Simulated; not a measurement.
**Sr3EuMo4O16 (charge +1): single-point calculation (part 1 of 2)**

System: Sr3EuMo4O16 (defect cell, 24 atoms in the cell, total charge +1).
Method: DFT, RPBE, plane waves, PAW, Ueff = 1 eV on Mo d, spin-polarised.

The structure derives from a Materials Project entry. Figures and captions count atoms from 1; the log counts them from 0 in places.

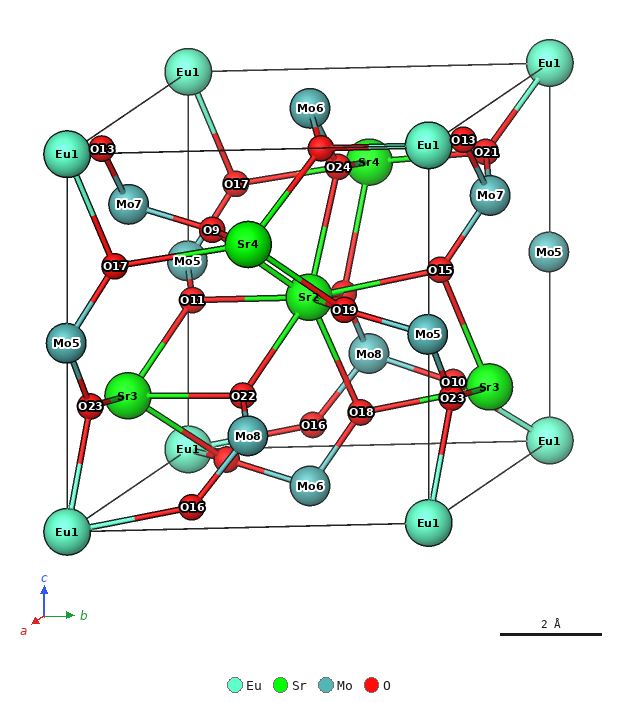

**Figure 1.** The input geometry (ball-and-stick view of the cell of the calculation, seen slightly off an axis; atoms are numbered from 1 in the order of the input).

The input:
```yaml
crystal:
  lattice:
    - [-2.7308671952, -2.7308671952, 6.0939496035]
    - [-2.7308671952, -2.7308671952, -6.0939496035]
    - [5.4617343904, -5.4617343904, 0.0]
  atoms:
    - { symbol: Eu, position: [0.0010812427, 1.0004337833, 0.0005243055], spin: 6.0 }
    - { symbol: Sr, position: [0.4998821193, 0.5019000842, 0.5005138228] }
    - { symbol: Sr, position: [0.500597636, 1.0009543828, 0.2514809825] }
    - { symbol: Sr, position: [1.000738582, 0.5010944736, 0.7495673338] }
    - { symbol: Mo, position: [0.0033548762, -0.0015645964, 0.500475801] }
    - { symbol: Mo, position: [0.4981650009, 0.50357475, 0.0004909978] }
    - { symbol: Mo, position: [0.502545317, 1.0034132581, 0.7589118666] }
    - { symbol: Mo, position: [0.9983126293, 0.4991922353, 0.2421024261] }
    - { symbol: O, position: [0.6052873636, 0.2687446358, 0.7077008613] }
    - { symbol: O, position: [0.0999188722, 0.7663959237, 0.1826440751] }
    - { symbol: O, position: [0.2684792642, 0.1014234314, 0.451882413] }
    - { symbol: O, position: [0.7691562958, 0.6245723777, 0.9506564077] }
    - { symbol: O, position: [0.6494338377, 0.9782120316, 0.9390409685] }
    - { symbol: O, position: [0.1270714324, 0.4724954037, 0.4299792439] }
    - { symbol: O, position: [0.5292845407, 0.8747476577, 0.5709956097] }
    - { symbol: O, position: [0.0234942702, 0.3523819032, 0.061927167] }
    - { symbol: O, position: [0.9790891998, 0.1242356932, 0.6959880485] }
    - { symbol: O, position: [0.4635968711, 0.6322098673, 0.1845452774] }
    - { symbol: O, position: [0.9003254279, 0.7333206379, 0.5490986885] }
    - { symbol: O, position: [0.3772872123, 0.2326196245, 0.0503225941] }
    - { symbol: O, position: [0.2353585317, 0.9017072696, 0.8183959863] }
    - { symbol: O, position: [0.7330043896, 0.3964007056, 0.2933831967] }
    - { symbol: O, position: [0.8775741619, 0.0226999968, 0.3049246259] }
    - { symbol: O, position: [0.3694958713, 0.5381719714, 0.8164757176] }
  host:
    lattice:
      - [-2.7308671952, 2.7308671952, 6.0939496035]
      - [2.7308671952, -2.7308671952, 6.0939496035]
      - [2.7308671952, 2.7308671952, -6.0939496035]
    atoms:
      - { symbol: Sr, position: [0.0, 0.0, 0.0] }
      - { symbol: Sr, position: [0.75, 0.25, 0.5] }
      - { symbol: Mo, position: [0.5, 0.5, 0.0] }
      - { symbol: Mo, position: [0.25, 0.75, 0.5] }
      - { symbol: O, position: [0.0356103058, 0.4317133981, 0.1283563594] }
      - { symbol: O, position: [0.4466429613, 0.3427460536, 0.6283563594] }
      - { symbol: O, position: [0.0927460536, 0.9643896942, 0.3961030923] }
      - { symbol: O, position: [0.5682866019, 0.6966429613, 0.6038969077] }
      - { symbol: O, position: [0.1817133981, 0.5533570387, 0.8961030923] }
      - { symbol: O, position: [0.7143896942, 0.8182866019, 0.3716436406] }
      - { symbol: O, position: [0.3033570387, 0.9072539464, 0.8716436406] }
      - { symbol: O, position: [0.6572539464, 0.2856103058, 0.1038969077] }
total_charge: 1
basis:
  ecutwfc: 420
  xc_grid: 2
kpoints:
  mp_grid: { grid: [2, 2, 2], shift: [0.5, 0.5, 0.5] }
hamiltonian:
  xc: rpbe
  hubbard: { sites: [{ species: Mo, l: d, u_eff: 1.0 }], double_counting: amf }
scf:
  occupations: { method: gaussian, width: 0.02 }
  lower_state_search: "off"
output:
  forces: true
  eigenvalues: true
magnetization:
  spin_polarized: true
accuracy: low
```

Launch command:
```bash
dft run input.yaml --threads 8 --pin off --max-ram 14336MiB --backend cpu --events-out ev --progress --plain --runs-dir out
```

Log:
```
Eu: projections on atomic orbitals take those of the free atom [Kr 4d10] 4f7 5s2 5p6 5d0 6s2, of charge +0.00 (hamiltonian.pseudopotentials.projection_atoms); the dataset's partial waves leave at most 1.0e-3 of an orbital's norm unspanned inside its sphere
Sr: projections on atomic orbitals take those of the free atom [Ar 3d10] 4s2 4p6 5s2, of charge +0.00 (hamiltonian.pseudopotentials.projection_atoms); the dataset's partial waves leave at most 2.8e-6 of an orbital's norm unspanned inside its sphere
Mo: projections on atomic orbitals take those of the free atom [Ar 3d10] 4s2 4p6 4d5 5s1, of charge +0.00 (hamiltonian.pseudopotentials.projection_atoms); the dataset's partial waves leave at most 6.0e-6 of an orbital's norm unspanned inside its sphere
O: projections on atomic orbitals take those of the free atom [He] 2s2 2p4, of charge +0.00 (hamiltonian.pseudopotentials.projection_atoms); the dataset's partial waves leave at most 1.9e-8 of an orbital's norm unspanned inside its sphere
Engine: dft, x86_64-unknown-linux-gnu
Pseudopotentials: kind: paw
Pseudopotential: Eu, paw, valence charge 17, recommended cutoff 420 eV (normal), Eu.paw
Pseudopotential: Sr, paw, valence charge 10, recommended cutoff 420 eV (normal), Sr.paw
Pseudopotential: Mo, paw, valence charge 14, recommended cutoff 420 eV (normal), Mo.paw
Pseudopotential: O, paw, valence charge 6, recommended cutoff 420 eV (normal), O.paw
Functional definition: RPBE
  parameter kappa = 0.804
  parameter beta = 0.06672455060314922
  exchange = rpbe_x(kappa = kappa, mu = beta*pi^2/3)
  correlation = pbe_c(beta = beta)
Crystal: 24 atoms, lattice volume = 363.572 Å³
Basis set: ecut = 420 eV, 7117 PW (Γ), exchange–correlation on 100×100×108 points (8 copies of the dense FFT grid, shifted against one another)
Bands: 126, of which v1, the nominal top of the filled ones, is band 99 counted from 1 (98 counted from 0)
Symmetry: 1 space group operations
Space group: P1 (ITA 1), of the structure as read, at distance tolerance 7.1e-5 Å
Magnetic group: BNS 1.1 (UNI 1), of the structure as read, at distance tolerance 7.1e-5 Å
k-points: 4 of 8 (time reversal used)
Non-local potential: Eu, projectors of the file, l = 0: 3, l = 1: 2, l = 2: 2, l = 3: 3
Non-local potential: Sr, projectors of the file, l = 0: 3, l = 1: 2, l = 2: 2
Non-local potential: Mo, projectors of the file, l = 0: 3, l = 1: 2, l = 2: 2, l = 3: 1
Non-local potential: O, projectors of the file, l = 0: 2, l = 1: 2, l = 2: 1
PAW form: soft (Blöchl's): semilocal exchange-correlation on the pseudo side does not see the compensation charge
PAW frozen core: Eu, regenerated for the run's functional, and the local potential with it (the file was generated under x = pbe(κ = 0.804, μ = 0.2195149727645171), c = pbe(β = 0.06672455060314922))
PAW frozen core: Sr, regenerated for the run's functional, and the local potential with it (the file was generated under x = pbe(κ = 0.804, μ = 0.2195149727645171), c = pbe(β = 0.06672455060314922))
PAW frozen core: Mo, regenerated for the run's functional, and the local potential with it (the file was generated under x = pbe(κ = 0.804, μ = 0.2195149727645171), c = pbe(β = 0.06672455060314922))
PAW frozen core: O, regenerated for the run's functional, and the local potential with it (the file was generated under x = pbe(κ = 0.804, μ = 0.2195149727645171), c = pbe(β = 0.06672455060314922))
PAW one-centre angular grid: Eu, 590 points (default); XC on 64 Gauss nodes
PAW one-centre angular grid: Sr, 110 points (default); XC on 64 Gauss nodes
PAW one-centre angular grid: Mo, 590 points (default); XC on 64 Gauss nodes
PAW one-centre angular grid: O, 110 points (default); XC on 64 Gauss nodes
Initial density: superposition of atomic densities (chi_scale 0.1, normalization cell, long waves kept (reshape's long-wave potential 0.32 eV rms))
Starting moments: Σ|m| = 6 μB on 1 of 24 sites
Initial wavefunctions: pseudopotential atomic-orbital guess
Functional: x = rpbe, c = pbe(β = 0.06672455060314922)
SCF iter   1: F=—  HF=-48435.210635 eV  |F-HF|=—  |Δ(HF+E_count)|=         —  Δρ=1.06e-1 (↑8.96e-2 ↓1.06e-1)  dr2=7.66e1  dr2_m=2.13e1  M=6.000 μB ∫|m|=6.212 μB  β_m=1.00  ethr=3.10e-3  ⟨swp⟩=9.6  Hψ=4882  notcnv=0  defer=51
preconditioner: auto → Kerker (q_TF=auto, 2.465 Å⁻¹)  [metal: Δε(μ)=0.008 eV  Ē_g=13.177 eV  σ=0.020 eV  W_gap=0.23  n_scr=84 (ndim 8)  ℏωp=24.5 eV  f_vac=0.000  D(μ)=60.35/eV (n_scr^D=1004)]
spin=Collinear: Kerker preconditioning applied to the charge; magnetization (m = ρ↑ − ρ↓) channel mixes plain (no charge-response kernel on spin).
SCF iter   2: F=—  HF=-48418.470676 eV  |F-HF|=—  |Δ(HF+E_count)|=    1.67e1  Δρ=3.17e-2 (↑3.01e-2 ↓3.17e-2)  dr2=2.64e1  dr2_m=3.40e-1  M=6.000 μB ∫|m|=6.133 μB  β_m=1.00  ethr=3.10e-3  ⟨swp⟩=3.0  Hψ=2298  notcnv=0  defer=150
preconditioner: auto → Resta (q_TF=auto, 2.465 Å⁻¹)  ε∞=4.9  [insulator: Δε(μ)=0.060 eV  Ē_g=12.462 eV  σ=0.020 eV  W_gap=0.97  n_scr=84 (ndim 8)  ℏωp=24.5 eV  f_vac=0.000  D(μ)=4.22/eV (n_scr^D=20)  ε∞_Penn≈4.9]
spin=Collinear: Resta preconditioning applied to the charge; magnetization (m = ρ↑ − ρ↓) channel mixes plain (no charge-response kernel on spin).
SCF iter   3: F=—  HF=-48416.788640 eV  |F-HF|=—  |Δ(HF+E_count)|=    1.68e0  Δρ=2.38e-2 (↑2.38e-2 ↓1.70e-2)  dr2=7.26e0  dr2_m=2.67e-1  M=6.000 μB ∫|m|=6.257 μB  β_m=1.00  ethr=3.10e-3  ⟨swp⟩=3.5  Hψ=2396  notcnv=0  defer=141
SCF iter   4: F=—  HF=-48418.042075 eV  |F-HF|=—  |Δ(HF+E_count)|=    1.25e0  Δρ=2.11e-2 (↑2.11e-2 ↓7.53e-3)  dr2=2.26e0  dr2_m=3.39e-1  M=6.000 μB ∫|m|=6.219 μB  β_m=0.30  ethr=3.10e-3  ⟨swp⟩=3.8  Hψ=2053  notcnv=0  defer=144
SCF iter   5: F=—  HF=-48419.246644 eV  |F-HF|=—  |Δ(HF+E_count)|=    1.20e0  Δρ=4.34e-2 (↑4.34e-2 ↓5.54e-3)  dr2=8.30e0  dr2_m=1.42e0  M=6.573 μB ∫|m|=7.360 μB  β_m=1.00  ethr=1.14e-3  ⟨swp⟩=3.2  Hψ=2104  notcnv=0  defer=150
SCF iter   6: F=—  HF=-48420.017367 eV  |F-HF|=—  |Δ(HF+E_count)|=   7.71e-1  Δρ=1.22e-2 (↑1.22e-2 ↓6.40e-3)  dr2=5.17e-1  dr2_m=1.18e-1  M=6.000 μB ∫|m|=6.594 μB  β_m=0.30  ethr=1.14e-3  ⟨swp⟩=3.0  Hψ=1965  notcnv=0  defer=148
SCF iter   7: F=—  HF=-48420.139278 eV  |F-HF|=—  |Δ(HF+E_count)|=   1.22e-1  Δρ=6.71e-3 (↑6.71e-3 ↓4.27e-3)  dr2=1.89e-1  dr2_m=3.82e-2  M=6.000 μB ∫|m|=6.642 μB  β_m=1.00  ethr=2.61e-4  ⟨swp⟩=4.4  Hψ=2523  notcnv=0  defer=137
SCF iter   8: F=—  HF=-48420.300513 eV  |F-HF|=—  |Δ(HF+E_count)|=   1.61e-1  Δρ=7.97e-3 (↑7.97e-3 ↓2.49e-3)  dr2=1.24e-1  dr2_m=3.76e-2  M=6.000 μB ∫|m|=6.517 μB  β_m=0.30  ethr=9.55e-5  ⟨swp⟩=4.2  Hψ=1812  notcnv=0  defer=137
SCF iter   9: F=—  HF=-48420.443215 eV  |F-HF|=—  |Δ(HF+E_count)|=   1.43e-1  Δρ=1.31e-2 (↑1.31e-2 ↓1.27e-3)  dr2=2.49e-1  dr2_m=1.32e-1  M=6.000 μB ∫|m|=6.630 μB  β_m=1.00  ethr=6.24e-5  ⟨swp⟩=4.9  Hψ=2322  notcnv=0  defer=146
SCF iter  10: F=—  HF=-48420.407185 eV  |F-HF|=—  |Δ(HF+E_count)|=   3.60e-2  Δρ=9.32e-3 (↑9.32e-3 ↓3.33e-3)  dr2=1.86e-1  dr2_m=3.76e-2  M=6.000 μB ∫|m|=6.448 μB  β_m=0.30  ethr=6.24e-5  ⟨swp⟩=3.8  Hψ=2394  notcnv=0  defer=144
SCF iter  11: F=—  HF=-48420.377535 eV  |F-HF|=—  |Δ(HF+E_count)|=   2.96e-2  Δρ=1.11e-2 (↑1.11e-2 ↓2.22e-3)  dr2=1.31e-1  dr2_m=1.32e-1  M=6.000 μB ∫|m|=6.445 μB  β_m=0.30  ethr=6.24e-5  ⟨swp⟩=4.1  Hψ=2476  notcnv=0  defer=142
Mixer restart at iter 11: flushing history
spin-set hold released at iteration 11 (site moments contracting): the magnetisation degrees of freedom join the quasi-Newton model from the next iteration; the mixer history was flushed
SCF iter  12: F=—  HF=-48420.392618 eV  |F-HF|=—  |Δ(HF+E_count)|=   1.51e-2  Δρ=9.01e-3 (↑9.01e-3 ↓1.74e-3)  dr2=3.08e-1  dr2_m=7.48e-2  M=6.000 μB ∫|m|=6.814 μB  β_m=0.27  ethr=6.24e-5  ⟨swp⟩=4.5  Hψ=2400  notcnv=0  defer=143
SCF iter  13: F=—  HF=-48420.399490 eV  |F-HF|=—  |Δ(HF+E_count)|=   6.87e-3  Δρ=6.71e-3 (↑6.71e-3 ↓1.52e-3)  dr2=1.88e-1  dr2_m=3.37e-2  M=6.000 μB ∫|m|=6.355 μB  β_m=0.22  ethr=6.24e-5  ⟨swp⟩=5.0  Hψ=2457  notcnv=0  defer=144
SCF iter  14: F=—  HF=-48420.391093 eV  |F-HF|=—  |Δ(HF+E_count)|=   8.40e-3  Δρ=5.00e-3 (↑5.00e-3 ↓1.21e-3)  dr2=8.34e-2  dr2_m=2.25e-2  M=6.000 μB ∫|m|=6.410 μB  β_m=0.13  ethr=6.24e-5  ⟨swp⟩=3.0  Hψ=1038  notcnv=0  defer=144
SCF iter  15: F=—  HF=-48420.389870 eV  |F-HF|=—  |Δ(HF+E_count)|=   1.22e-3  Δρ=2.34e-3 (↑2.34e-3 ↓1.01e-3)  dr2=2.18e-2  dr2_m=4.71e-3  M=6.000 μB ∫|m|=6.464 μB  β_m=0.34  ethr=4.21e-5  ⟨swp⟩=3.6  Hψ=984  notcnv=0  defer=144
SCF iter  16: F=—  HF=-48420.398220 eV  |F-HF|=—  |Δ(HF+E_count)|=   8.35e-3  Δρ=4.07e-3 (↑4.07e-3 ↓2.07e-4)  dr2=7.07e-2  dr2_m=1.34e-2  M=6.000 μB ∫|m|=6.639 μB  β_m=0.34  ethr=1.10e-5  ⟨swp⟩=3.6  Hψ=1984  notcnv=0  defer=144  recentre
SCF iter  17: F=—  HF=-48420.394011 eV  |F-HF|=—  |Δ(HF+E_count)|=   4.21e-3  Δρ=9.15e-4 (↑9.15e-4 ↓4.62e-4)  dr2=2.59e-3  dr2_m=9.94e-4  M=6.000 μB ∫|m|=6.495 μB  β_m=0.39  ethr=1.10e-5  ⟨swp⟩=3.8  Hψ=1733  notcnv=0  defer=144
SCF iter  18: F=—  HF=-48420.395211 eV  |F-HF|=—  |Δ(HF+E_count)|=   1.20e-3  Δρ=3.20e-4 (↑3.20e-4 ↓1.42e-4)  dr2=3.29e-4  dr2_m=1.26e-4  M=6.000 μB ∫|m|=6.505 μB  β_m=0.49  ethr=1.31e-6  ⟨swp⟩=2.1  Hψ=1582  notcnv=0  defer=144
SCF iter  19: F=—  HF=-48420.395384 eV  |F-HF|=—  |Δ(HF+E_count)|=   1.73e-4  Δρ=9.47e-5 (↑9.47e-5 ↓4.63e-5)  dr2=5.57e-5  dr2_m=6.48e-6  M=6.000 μB ∫|m|=6.509 μB  β_m=0.56  ethr=1.66e-7  ⟨swp⟩=2.4  Hψ=1642  notcnv=0  defer=144
SCF iter  20: F=—  HF=-48420.395549 eV  |F-HF|=—  |Δ(HF+E_count)|=   1.65e-4  Δρ=1.82e-4 (↑1.82e-4 ↓3.07e-5)  dr2=1.47e-4  dr2_m=2.65e-5  M=6.000 μB ∫|m|=6.506 μB  β_m=0.48  ethr=2.81e-8  ⟨swp⟩=2.0  Hψ=1624  notcnv=0  defer=144  recentre
SCF iter  21: F=—  HF=-48420.395557 eV  |F-HF|=—  |Δ(HF+E_count)|=   8.59e-6  Δρ=1.49e-4 (↑1.49e-4 ↓1.31e-5)  dr2=9.45e-5  dr2_m=1.86e-5  M=6.000 μB ∫|m|=6.506 μB  β_m=0.53  ethr=2.81e-8  ⟨swp⟩=1.0  Hψ=864  notcnv=0  defer=144
SCF iter  22: F=—  HF=-48420.395559 eV  |F-HF|=—  |Δ(HF+E_count)|=   2.17e-6  Δρ=6.72e-5 (↑6.72e-5 ↓9.84e-6)  dr2=1.68e-5  dr2_m=4.07e-6  M=6.000 μB ∫|m|=6.509 μB  β_m=0.49  ethr=2.81e-8  ⟨swp⟩=1.0  Hψ=864  notcnv=0  defer=144
SCF iter  23: F=—  HF=-48420.395561 eV  |F-HF|=—  |Δ(HF+E_count)|=   1.24e-6  Δρ=2.77e-5 (↑2.77e-5 ↓5.86e-6)  dr2=1.64e-6  dr2_m=8.40e-7  M=6.000 μB ∫|m|=6.510 μB  β_m=0.55  ethr=8.47e-9  ⟨swp⟩=2.1  Hψ=1109  notcnv=0  defer=144
SCF iter  24: F=—  HF=-48420.395561 eV  |F-HF|=—  |Δ(HF+E_count)|=   1.91e-7  Δρ=7.13e-6 (↑7.13e-6 ↓2.24e-6)  dr2=2.02e-7  dr2_m=4.50e-8  M=6.000 μB ∫|m|=6.510 μB  β_m=0.77  ethr=8.30e-10  ⟨swp⟩=2.1  Hψ=1586  notcnv=0  defer=144
SCF iter  25: F=—  HF=-48420.395561 eV  |F-HF|=—  |Δ(HF+E_count)|=   2.14e-7  Δρ=1.63e-5 (↑1.63e-5 ↓3.05e-6)  dr2=7.15e-7  dr2_m=2.16e-7  M=6.000 μB ∫|m|=6.510 μB  β_m=0.61  ethr=5.05e-11  ⟨swp⟩=22.0  Hψ=7150  notcnv=0  recentre
SCF iter  26: F=—  HF=-48420.395561 eV  |F-HF|=—  |Δ(HF+E_count)|=   2.90e-9  Δρ=1.20e-5 (↑1.20e-5 ↓1.48e-6)  dr2=2.84e-7  dr2_m=1.10e-7  M=6.000 μB ∫|m|=6.510 μB  β_m=0.46  ethr=1.02e-10  ⟨swp⟩=2.0  Hψ=1624  notcnv=0
SCF iter  27: F=—  HF=-48420.395561 eV  |F-HF|=—  |Δ(HF+E_count)|=   1.68e-8  Δρ=7.00e-6 (↑7.00e-6 ↓2.20e-6)  dr2=6.88e-8  dr2_m=5.98e-8  M=6.000 μB ∫|m|=6.510 μB  β_m=0.53  ethr=5.05e-11  ⟨swp⟩=2.6  Hψ=3322  notcnv=0
SCF iter  28: F=-48420.395561 eV  HF=-48420.395561 eV  |F-HF|=3.65e-8  |Δ(HF+E_count)|=   9.14e-8  Δρ=3.89e-6 (↑3.89e-6 ↓1.72e-6)  dr2=6.11e-8  dr2_m=1.38e-8  M=6.000 μB ∫|m|=6.510 μB  ethr=3.47e-11  ⟨swp⟩=4.5  Hψ=3131  notcnv=0
SCF 1 converged in 28 iterations: F = -48420.395561 eV  dr2 = 6.11e-8
  greatest PAW one-centre occupation: 0.999 electrons in one spin orbital (limit 2), on the Eu atom at site 0 (counted from 0), in its partial waves of l = 0
```

A run of the calculation behind this (24 atoms in its input) needed 16 s of wall time on 8 threads of Intel Xeon at 2.6 GHz (Ice Lake), with a peak memory of 2 GiB. The machine was shared, and the program was a development build.
